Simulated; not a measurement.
## Geometry relaxation of C2H6F3GaO

- system: C2H6F3GaO (Ga(OMe2)F3)
- method: RKS PBE-D4/def2-SVP

The geometry: GFN2-xTB start. Figures and captions count atoms from 1; the log counts them from 0 in places.

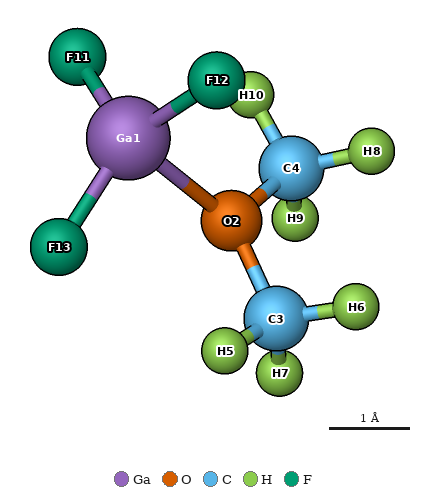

*The starting structure (ball-and-stick view, seen at a tilt; atoms are numbered from 1 in the order of the input). Sticks mark near contacts.*

### The input
```yaml
crystal:
  periodic: [false, false, false]
  atoms:
    - {symbol: Ga, position_ang: [0.209040, -0.364220, -1.871730]}
    - {symbol: O, position_ang: [0.084470, -0.143950, 0.176730]}
    - {symbol: C, position_ang: [-1.111950, -0.449440, 0.880100]}
    - {symbol: C, position_ang: [0.937460, 0.754230, 0.873320]}
    - {symbol: H, position_ang: [-1.688020, -1.130380, 0.254020]}
    - {symbol: H, position_ang: [-1.694080, 0.457420, 1.068050]}
    - {symbol: H, position_ang: [-0.865250, -0.939340, 1.827550]}
    - {symbol: H, position_ang: [0.429550, 1.704240, 1.061070]}
    - {symbol: H, position_ang: [1.249290, 0.303740, 1.820060]}
    - {symbol: H, position_ang: [1.809210, 0.924690, 0.242500]}
    - {symbol: F, position_ang: [1.935980, -0.332400, -1.970020]}
    - {symbol: F, position_ang: [-0.622180, 1.064360, -2.394910]}
    - {symbol: F, position_ang: [-0.673530, -1.848940, -1.966730]}
basis:
  gaussian: {orbitals: def2-SVP}
hamiltonian: {xc: pbe, dispersion: d4}
scf: {lower_state_search: "off"}
output: {orbitals: {seedname: orbitals}}
relax: {f_tol: 0.02, max_steps: 100}
```

Run on 4 threads of Arm Neoverse V2, 23 GiB of memory available, shared host.

Run as:
```bash
dft run in.yaml --threads 4 --pin off --events-out ev --progress --plain --max-ram 4787MiB
```

### Log
```
Functional definition: PBE
  name "PBE"
  cite "Perdew, Burke & Ernzerhof, Phys. Rev. Lett. 77, 3865 (1996) doi:10.1103/PhysRevLett.77.3865"
  parent pbe
  parameter kappa = 0.804
  parameter beta = 0.06672455060314922
  exchange = pbe_x(kappa = kappa, mu = beta*pi^2/3)
  correlation = pbe_c(beta = beta)
these checks for a lower state are left out or cut short: stability, starts, cluster_reference, orbital_swaps, neighbouring_geometries, increment
1606 factors; their error is unknown
mean field evaluation 1: about -64702.5606 eV, gradient 8.0e1 eV
mean field evaluation 2: about -64673.8204 eV, gradient 1.6e2 eV
mean field evaluation 4: about -64713.9434 eV, gradient 6.2e0 eV
mean field evaluation 8: about -64713.9426 eV, gradient 1.9e-1 eV
mean field evaluation 16: about -64713.9427 eV, gradient 6.0e-5 eV
mean field -64713.94271476 eV, -2378.1935300814 hartree, gradient 1.3e-6 eV, S^2 0.000000; 0 other end points of the search recorded, 0 dependent functions left out
the calculation of the forces begins
reference -64713.94276135 eV, -2378.1935317937 hartree; 42, 42 occupied and 104, 104 virtual orbitals, 1606 factors
relax step   1: F+E_penalty+E_count = -64714.21874301 eV  Δ(F+E_penalty+E_count) = +0.000e0 eV  max|allowed force component| = 1.111e0 eV/Å  Δτ_max = 0.0000 Å  (18 SCF iters, accepted)
these checks for a lower state are left out or cut short: stability, starts, cluster_reference, orbital_swaps, neighbouring_geometries, increment
1606 factors; their error is unknown
mean field -64714.02998136 eV, -2378.1967370699 hartree, gradient 1.3e-6 eV, S^2 0.000000; 0 other end points of the search recorded, 0 dependent functions left out
the calculation of the forces begins
reference -64714.03002809 eV, -2378.1967387874 hartree; 42, 42 occupied and 104, 104 virtual orbitals, 1606 factors
relax step   2: F+E_penalty+E_count = -64714.30499031 eV  Δ(F+E_penalty+E_count) = -8.625e-2 eV  max|allowed force component| = 5.241e-1 eV/Å  Δτ_max = 0.0429 Å  (20 SCF iters, accepted)
these checks for a lower state are left out or cut short: stability, starts, cluster_reference, orbital_swaps, neighbouring_geometries, increment
1606 factors; their error is unknown
mean field evaluation 32: about -64714.0519 eV, gradient 5.6e-4 eV
mean field -64714.05187980 eV, -2378.1975418228 hartree, gradient 1.4e-6 eV, S^2 0.000000; 0 other end points of the search recorded, 0 dependent functions left out
the calculation of the forces begins
reference -64714.05192648 eV, -2378.1975435382 hartree; 42, 42 occupied and 104, 104 virtual orbitals, 1606 factors
relax step   3: F+E_penalty+E_count = -64714.32710530 eV  Δ(F+E_penalty+E_count) = -2.211e-2 eV  max|allowed force component| = 9.450e-2 eV/Å  Δτ_max = 0.0559 Å  (20 SCF iters, accepted)
these checks for a lower state are left out or cut short: stability, starts, cluster_reference, orbital_swaps, neighbouring_geometries, increment
1606 factors; their error is unknown
mean field -64714.05272114 eV, -2378.1975727417 hartree, gradient 1.4e-6 eV, S^2 0.000000; 0 other end points of the search recorded, 0 dependent functions left out
the calculation of the forces begins
reference -64714.05276787 eV, -2378.1975744588 hartree; 42, 42 occupied and 104, 104 virtual orbitals, 1606 factors
relax step   4: F+E_penalty+E_count = -64714.32805643 eV  Δ(F+E_penalty+E_count) = -9.511e-4 eV  max|allowed force component| = 4.555e-2 eV/Å  Δτ_max = 0.0113 Å  (21 SCF iters, accepted)
these checks for a lower state are left out or cut short: stability, starts, cluster_reference, orbital_swaps, neighbouring_geometries, increment
1606 factors; their error is unknown
mean field -64714.05297530 eV, -2378.1975820818 hartree, gradient 1.4e-6 eV, S^2 0.000000; 0 other end points of the search recorded, 0 dependent functions left out
the calculation of the forces begins
reference -64714.05302199 eV, -2378.1975837977 hartree; 42, 42 occupied and 104, 104 virtual orbitals, 1606 factors
relax step   5: F+E_penalty+E_count = -64714.32852685 eV  Δ(F+E_penalty+E_count) = -4.704e-4 eV  max|allowed force component| = 3.199e-2 eV/Å  Δτ_max = 0.0190 Å  (20 SCF iters, accepted)
these checks for a lower state are left out or cut short: stability, starts, cluster_reference, orbital_swaps, neighbouring_geometries, increment
1606 factors; their error is unknown
mean field -64714.05250777 eV, -2378.1975649004 hartree, gradient 2.4e-6 eV, S^2 0.000000; 0 other end points of the search recorded, 0 dependent functions left out
the calculation of the forces begins
reference -64714.05255429 eV, -2378.1975666099 hartree; 42, 42 occupied and 104, 104 virtual orbitals, 1606 factors
relax step   6: F+E_penalty+E_count = -64714.32948743 eV  Δ(F+E_penalty+E_count) = -9.606e-4 eV  max|allowed force component| = 8.051e-2 eV/Å  Δτ_max = 0.0845 Å  (19 SCF iters, accepted)
these checks for a lower state are left out or cut short: stability, starts, cluster_reference, orbital_swaps, neighbouring_geometries, increment
1606 factors; their error is unknown
mean field -64714.05265374 eV, -2378.1975702646 hartree, gradient 1.6e-6 eV, S^2 0.000000; 0 other end points of the search recorded, 0 dependent functions left out
the calculation of the forces begins
reference -64714.05270018 eV, -2378.1975719712 hartree; 42, 42 occupied and 104, 104 virtual orbitals, 1606 factors
relax step   7: F+E_penalty+E_count = -64714.32990318 eV  Δ(F+E_penalty+E_count) = -4.158e-4 eV  max|allowed force component| = 4.577e-2 eV/Å  Δτ_max = 0.0330 Å  (20 SCF iters, accepted)
these checks for a lower state are left out or cut short: stability, starts, cluster_reference, orbital_swaps, neighbouring_geometries, increment
1606 factors; their error is unknown
mean field evaluation 64: about -64714.1431 eV, gradient 1.7e-2 eV
mean field -64714.05231739 eV, -2378.1975579041 hartree, gradient 1.5e-6 eV, S^2 0.000000; 0 other end points of the search recorded, 0 dependent functions left out
the calculation of the forces begins
reference -64714.05236370 eV, -2378.1975596057 hartree; 42, 42 occupied and 104, 104 virtual orbitals, 1606 factors
relax step   8: F+E_penalty+E_count = -64714.33026256 eV  Δ(F+E_penalty+E_count) = -3.594e-4 eV  max|allowed force component| = 1.725e-2 eV/Å  Δτ_max = 0.0508 Å  (19 SCF iters, accepted)
```

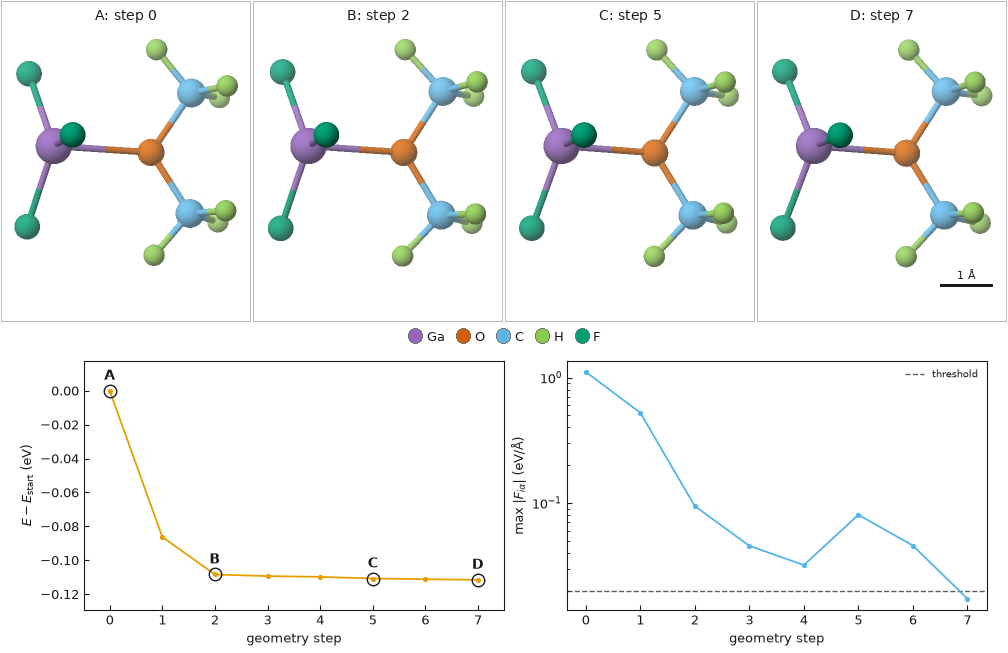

*Frames of the relaxation (ball-and-stick view, seen at a tilt) above the curves, on which the letters mark them (the first geometry is step 0 here and step 1 in the log).*

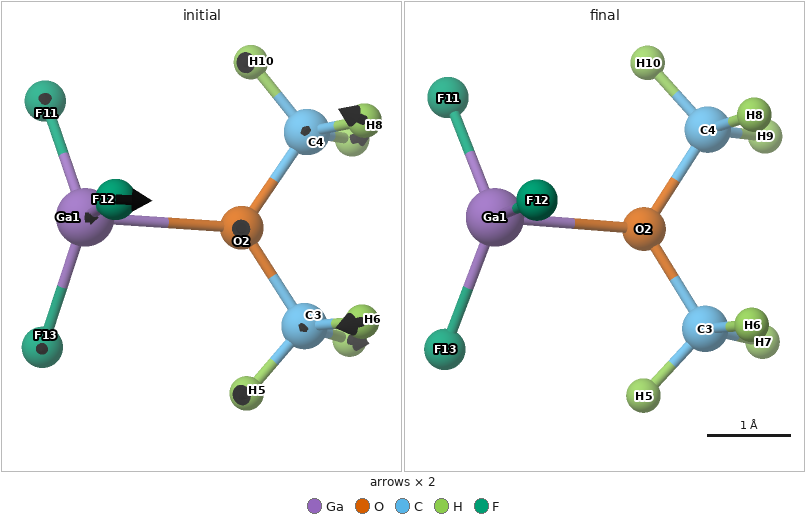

*Before (left) and after (right) the relaxation, at one scale (ball-and-stick view, seen at a tilt). The black arrows give the displacements, magnified 2 times.*

After 7 geometry steps the energy has fallen by 0.112 eV. The largest force component goes from 1.1 to 0.017 eV/Å. The atom that moves furthest after the best rigid fit is F12 (0.22 Å). By element the largest moves are F 0.22 Å, H 0.20 Å, O 0.12 Å, Ga 0.08 Å, C 0.05 Å. Distances before and after: Ga1–F11 1.730 → 1.770 Å, Ga1–O2 2.064 → 2.037 Å, O2–C3 1.421 → 1.438 Å, C3–H5 1.090 → 1.105 Å. Among the angles that change: Ga1–O2–C3 121.3° → 116.9°, C3–O2–C4 113.5° → 116.1°. (Atoms are counted from 1 in the order of the input.)

```
Total energy: -64714.33030886 eV, -2378.2077739021 hartree
Atom 0 at     0.184314    -0.322580    -1.803679 Å, force    -0.006916     0.011788    -0.004858 eV/Å
Atom 1 at     0.141478    -0.240529     0.230840 Å, force    -0.002172     0.003970     0.010863 eV/Å
Atom 2 at    -1.125091    -0.489084     0.864631 Å, force     0.002950     0.008897     0.008877 eV/Å
Atom 3 at     0.980210     0.743981     0.859294 Å, force    -0.009218     0.001511     0.008599 eV/Å
Atom 4 at    -1.615696    -1.272481     0.258323 Å, force     0.000646     0.002192     0.002180 eV/Å
Atom 5 at    -1.743294     0.433976     0.878586 Å, force     0.007746    -0.011767    -0.002661 eV/Å
Atom 6 at    -0.952884    -0.852929     1.898578 Å, force    -0.001149     0.003476    -0.014377 eV/Å
Atom 7 at     0.477518     1.734685     0.873078 Å, force     0.006342    -0.012215    -0.002659 eV/Å
Atom 8 at     1.217344     0.418020     1.893019 Å, force    -0.002569     0.002595    -0.014130 eV/Å
Atom 9 at     1.901121     0.787436     0.249341 Å, force    -0.002193     0.000444     0.002078 eV/Å
Atom 10 at     1.942167    -0.272787    -2.001944 Å, force    -0.009963    -0.001635     0.000479 eV/Å
Atom 11 at    -0.687270     1.164030    -2.204879 Å, force     0.010109    -0.017252     0.005052 eV/Å
Atom 12 at    -0.719928    -1.831728    -1.995179 Å, force     0.006386     0.007997     0.000559 eV/Å
Dipole moment:    -0.107445     0.188408     1.135445 e Å
Checks for a lower state left out: stability, starts, cluster_reference, orbital_swaps, neighbouring_geometries, increment
```

### Trajectory as extended XYZ (Å, eV, eV/Å), 8 frames, from step=1 to step=8
```
13
Properties=species:S:1:pos:R:3:forces:R:3 step=1 energy=-64714.21874
Ga    0.2090   -0.3642   -1.8717   -0.1144   0.2068   0.5706
O     0.0845   -0.1439    0.1767    0.0429  -0.0738  -0.2087
C    -1.1119   -0.4494    0.8801   -0.0088  -0.1285  -0.1744
C     0.9375    0.7542    0.8733    0.1000  -0.0487  -0.1955
H    -1.6880   -1.1304    0.2540   -0.2255  -0.3746  -0.3325
H    -1.6941    0.4574    1.0680   -0.2828   0.4928   0.1095
H    -0.8652   -0.9393    1.8276    0.1005  -0.2236   0.4538
H     0.4295    1.7042    1.0611   -0.2982   0.5002   0.1107
H     1.2493    0.3037    1.8201    0.1603  -0.2112   0.4788
H     1.8092    0.9247    0.2425    0.4442   0.0120  -0.3382
F     1.9360   -0.3324   -1.9700    1.1106   0.0181  -0.0729
F    -0.6222    1.0644   -2.3949   -0.4608   0.7933  -0.3316
F    -0.6735   -1.8489   -1.9667   -0.5680  -0.9628  -0.0696
13
Properties=species:S:1:pos:R:3:forces:R:3 step=2 energy=-64714.30499
Ga    0.2000   -0.3490   -1.8534   -0.0719   0.1288   0.3148
O     0.0844   -0.1435    0.1907    0.0416  -0.0696  -0.2131
C    -1.1249   -0.4624    0.8788   -0.1151  -0.0615  -0.0007
C     0.9553    0.7590    0.8725    0.1046   0.0723  -0.0083
H    -1.6785   -1.1682    0.2392   -0.0118  -0.0915  -0.1020
H    -1.7283    0.4491    1.0506   -0.0754   0.1245   0.0248
H    -0.8856   -0.9444    1.8451    0.0304  -0.0495   0.1196
H     0.4542    1.7306    1.0435   -0.0727   0.1290   0.0250
H     1.2633    0.3181    1.8386    0.0323  -0.0542   0.1271
H     1.8387    0.8967    0.2289    0.0874  -0.0354  -0.1024
F     1.9462   -0.3188   -1.9644    0.5241   0.0144  -0.0251
F    -0.6361    1.0854   -2.4111   -0.2009   0.3453  -0.1364
F    -0.6888   -1.8526   -1.9591   -0.2726  -0.4525  -0.0233
13
Properties=species:S:1:pos:R:3:forces:R:3 step=3 energy=-64714.32710
Ga    0.1896   -0.3316   -1.8339   -0.0151   0.0257   0.0927
O     0.0875   -0.1484    0.1977    0.0179  -0.0287  -0.0863
C    -1.1337   -0.4743    0.8729   -0.0945  -0.0309   0.0385
C     0.9708    0.7597    0.8674    0.0763   0.0670   0.0380
H    -1.6501   -1.2105    0.2277    0.0255   0.0350   0.0234
H    -1.7619    0.4332    1.0118    0.0298  -0.0369  -0.0135
H    -0.9026   -0.9320    1.8586    0.0020   0.0243  -0.0355
H     0.4869    1.7520    1.0041    0.0189  -0.0465  -0.0134
H     1.2599    0.3376    1.8537   -0.0232   0.0113  -0.0366
H     1.8641    0.8478    0.2195   -0.0466  -0.0046   0.0247
F     1.9553   -0.2957   -1.9476    0.0082   0.0017  -0.0137
F    -0.6575    1.1152   -2.3918    0.0064  -0.0115  -0.0038
F    -0.7083   -1.8530   -1.9400   -0.0055  -0.0060  -0.0145
13
Properties=species:S:1:pos:R:3:forces:R:3 step=4 energy=-64714.32806
Ga    0.1881   -0.3290   -1.8242    0.0046  -0.0089  -0.0100
O     0.0905   -0.1536    0.2008    0.0147  -0.0258  -0.0456
C    -1.1344   -0.4761    0.8738   -0.0411  -0.0077   0.0278
C     0.9730    0.7593    0.8682    0.0280   0.0322   0.0280
H    -1.6454   -1.2180    0.2323    0.0082   0.0114   0.0061
H    -1.7636    0.4311    1.0008    0.0117  -0.0150  -0.0087
H    -0.9055   -0.9234    1.8638    0.0012   0.0106  -0.0180
H     0.4897    1.7522    0.9936    0.0073  -0.0178  -0.0085
H     1.2543    0.3440    1.8586   -0.0101   0.0042  -0.0185
H     1.8680    0.8402    0.2236   -0.0146  -0.0016   0.0062
F     1.9538   -0.2933   -1.9572   -0.0220   0.0025   0.0131
F    -0.6591    1.1176   -2.3835    0.0031  -0.0056   0.0149
F    -0.7094   -1.8508   -1.9506    0.0091   0.0214   0.0132
13
Properties=species:S:1:pos:R:3:forces:R:3 step=5 energy=-64714.32853
Ga    0.1867   -0.3267   -1.8236    0.0122  -0.0215   0.0098
O     0.0988   -0.1678    0.2050    0.0030  -0.0052  -0.0320
C    -1.1330   -0.4782    0.8737   -0.0086  -0.0074   0.0023
C     0.9741    0.7570    0.8681    0.0114   0.0040   0.0025
H    -1.6419   -1.2258    0.2377    0.0070   0.0075   0.0009
H    -1.7597    0.4324    0.9843    0.0039  -0.0051  -0.0038
H    -0.9111   -0.9137    1.8699   -0.0013   0.0063  -0.0036
H     0.4867    1.7492    0.9773    0.0028  -0.0067  -0.0036
H     1.2488    0.3534    1.8647   -0.0052   0.0045  -0.0044
H     1.8731    0.8333    0.2290   -0.0108  -0.0024   0.0012
F     1.9514   -0.2900   -1.9634   -0.0100   0.0036   0.0093
F    -0.6630    1.1241   -2.3661   -0.0066   0.0111   0.0119
F    -0.7110   -1.8471   -1.9568    0.0022   0.0112   0.0095
13
Properties=species:S:1:pos:R:3:forces:R:3 step=6 energy=-64714.32949
Ga    0.1837   -0.3214   -1.8130    0.0040  -0.0068  -0.0092
O     0.1232   -0.2094    0.2151   -0.0255   0.0429   0.0805
C    -1.1286   -0.4850    0.8683    0.0368   0.0095  -0.0161
C     0.9782    0.7493    0.8628   -0.0271  -0.0278  -0.0161
H    -1.6265   -1.2531    0.2486   -0.0041   0.0019   0.0031
H    -1.7509    0.4341    0.9255    0.0140  -0.0232   0.0002
H    -0.9303   -0.8810    1.8860   -0.0105   0.0107  -0.0179
H     0.4811    1.7416    0.9194    0.0128  -0.0222   0.0004
H     1.2304    0.3851    1.8804   -0.0037   0.0139  -0.0169
H     1.8893    0.8064    0.2395    0.0015   0.0044   0.0026
F     1.9457   -0.2782   -1.9763   -0.0035   0.0018  -0.0099
F    -0.6778    1.1484   -2.2866    0.0052  -0.0087   0.0089
F    -0.7174   -1.8369   -1.9697    0.0001   0.0037  -0.0098
13
Properties=species:S:1:pos:R:3:forces:R:3 step=7 energy=-64714.32990
Ga    0.1840   -0.3220   -1.8103   -0.0032   0.0060   0.0002
O     0.1313   -0.2233    0.2224   -0.0174   0.0303   0.0458
C    -1.1271   -0.4867    0.8678    0.0263   0.0103  -0.0137
C     0.9790    0.7470    0.8624   -0.0222  -0.0183  -0.0141
H    -1.6215   -1.2617    0.2537   -0.0034   0.0052   0.0070
H    -1.7475    0.4348    0.9058    0.0135  -0.0256  -0.0001
H    -0.9397   -0.8685    1.8929   -0.0087   0.0088  -0.0197
H     0.4788    1.7388    0.9000    0.0155  -0.0237  -0.0001
H     1.2243    0.3991    1.8873   -0.0033   0.0116  -0.0190
H     1.8945    0.7978    0.2447   -0.0026   0.0056   0.0069
F     1.9442   -0.2758   -1.9895   -0.0051   0.0002  -0.0022
F    -0.6819    1.1550   -2.2545    0.0085  -0.0143   0.0113
F    -0.7185   -1.8346   -1.9827    0.0021   0.0040  -0.0023
13
Properties=species:S:1:pos:R:3:forces:R:3 step=8 energy=-64714.33026
Ga    0.1843   -0.3226   -1.8037   -0.0069   0.0118  -0.0049
O     0.1415   -0.2405    0.2308   -0.0022   0.0040   0.0109
C    -1.1251   -0.4891    0.8646    0.0029   0.0089   0.0089
C     0.9802    0.7440    0.8593   -0.0092   0.0015   0.0086
H    -1.6157   -1.2725    0.2583    0.0006   0.0022   0.0022
H    -1.7433    0.4340    0.8786    0.0077  -0.0118  -0.0027
H    -0.9529   -0.8529    1.8986   -0.0011   0.0035  -0.0144
H     0.4775    1.7347    0.8731    0.0063  -0.0122  -0.0027
H     1.2173    0.4180    1.8930   -0.0026   0.0026  -0.0141
H     1.9011    0.7874    0.2493   -0.0022   0.0004   0.0021
F     1.9422   -0.2728   -2.0019   -0.0100  -0.0016   0.0005
F    -0.6873    1.1640   -2.2049    0.0101  -0.0173   0.0051
F    -0.7199   -1.8317   -1.9952    0.0064   0.0080   0.0006
```

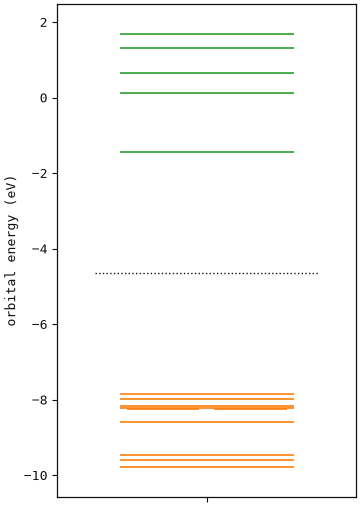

*Orbital energies near the frontier; the dotted line parts filled from empty levels, and levels within 0.02 eV of each other stand side by side.*

Highest filled −7.85 eV, lowest empty −1.45 eV, 6.40 eV apart.

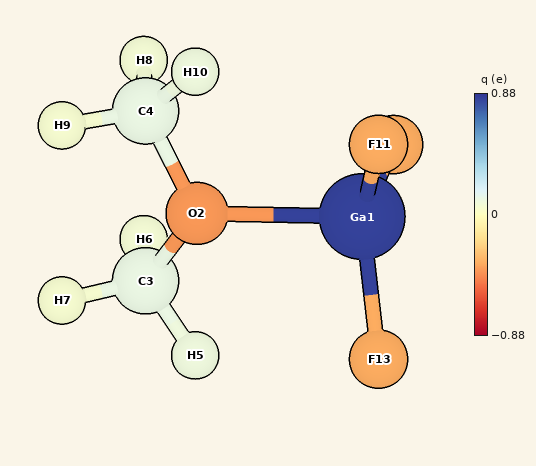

*Mulliken charges, as the colour of each atom (ball-and-stick view, seen at a tilt; atoms are numbered from 1 in the order of the input; Mulliken charges depend strongly on the basis).*

By element: Ga +0.84, O −0.41, C +0.11, H +0.05 to +0.09 and F −0.36 e.

### Summary

- outcome: converged
- total energy: −64714.3303 eV
- mean-field energy: −64714.0524 eV
- dispersion energy: −0.2779 eV
- HOMO: −7.85 eV
- LUMO: −1.45 eV
- largest force (length of the vector) at the end: 0.021 eV/Å
- dipole moment: 5.55 D
- wall time: 11 s (CPU time 39 s)
- peak memory: 0.21 GiB
